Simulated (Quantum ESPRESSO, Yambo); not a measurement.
A series of runs on TePb (Fm-3m).

It takes space group Fm-3m (No. 225, cubic). The conventional cell has a = 6.462 Å, b = 6.462 Å, c = 6.462 Å, α = 90.00°, β = 90.00°, γ = 90.00°. Te has 6 Pb at 3.23 Å nearest. Nearest to Pb lie 6 Te at 3.23 Å. Farther neighbours and most contacts between anions are not listed.

```cif
data_structure
_symmetry_space_group_name_H-M 'P 1'
_symmetry_Int_Tables_number 1
_cell_length_a 4.5693
_cell_length_b 4.5693
_cell_length_c 4.5693
_cell_angle_alpha 60.000
_cell_angle_beta 60.000
_cell_angle_gamma 60.000
_cell_volume 67.46
loop_
_atom_site_label
_atom_site_type_symbol
_atom_site_fract_x
_atom_site_fract_y
_atom_site_fract_z
_atom_site_occupancy
Te1 Te 0.50000 0.50000 0.50000 1
Pb2 Pb 0.00000 0.00000 0.00000 1
```

The cell and positions come from the Crystallography Open Database and are kept as given unless a step says otherwise. Spin-orbit coupling is left out unless a run names it.

G0W0 on PBE (4×4×4 mesh, Godby-Needs plasmon pole) with the bands raised and the other setting held. Program: Yambo 5.3.0.

```csv
run,1000 / bands,G0W0 gap (eV)
"304 bands, screening to 149.7 eV",3.289,0.931
"224 bands, screening to 149.7 eV",4.464,0.916
"153 bands, screening to 149.7 eV",6.536,0.889
"94 bands, screening to 149.7 eV",10.64,0.841
"39 bands, screening to 149.7 eV",25.64,0.712
```

**Question.** Fit the values against 1000 / bands by a straight line and predict the withheld run, 58 bands, screening to 149.7 eV (1000 / bands = 17.24). How good is the prediction?

Least squares: the means are x = 10.11 and y = 0.858 eV; Σ(x − x̄)(y − ȳ) = -3.209 and Σ(x − x̄)² = 332.7, so the slope is -0.009647.

G0W0: 0.955 −0.00965 x eV, with an r.m.s. residual of 0.007 eV. It predicts 0.789 eV; the run gave 0.793 eV, a miss of +0.004 eV, 2 % of the range of the series. The prediction is good.

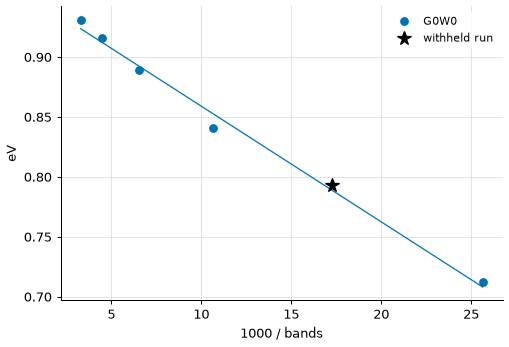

The fit and the withheld run.

An intercept here is a limit in this one setting alone. Bands and cutoff are coupled, so one setting never gives the basis limit.

Limits: not at the basis limit; model gap, bands may invert with spin-orbit coupling; no spin-orbit coupling; coarse k mesh.

Wall times in the study that this comes from, which may hold more runs than are used here (PBE, TePb, 2 atoms, cutoff 88 Ry), all on 4 MPI ranks of Arm Neoverse V1, shared host:

| program | run | k-mesh | bands | wall time |
| --- | --- | --- | --- | --- |
| Quantum ESPRESSO's pw.x | SCF | 6×6×6 | – | 18 s |
| Quantum ESPRESSO's pw.x | states at fixed density | 4×4×4 | 304 | 64 s |

Each time is that of one step. Some steps read the files of earlier runs, which need not all be listed here.

[Paths, hosts, dates, memory and timing lines, banners, echoed tables and standing remarks are left out of the program output.]

[Logs are printed without paths, hosts, clocks, repeated set-up lines and the standing remarks that a program may print on its own settings, such as how far it seeks lower states.]

[Runs of the session that timed out or met a known fault of the program may be left out.]

[Hosts, paths, dates, database ids (printed as entryN), source tags and the programs' standing remarks are cut or masked in the printed files.]

[This study's Quantum ESPRESSO runs used version 7.5.]
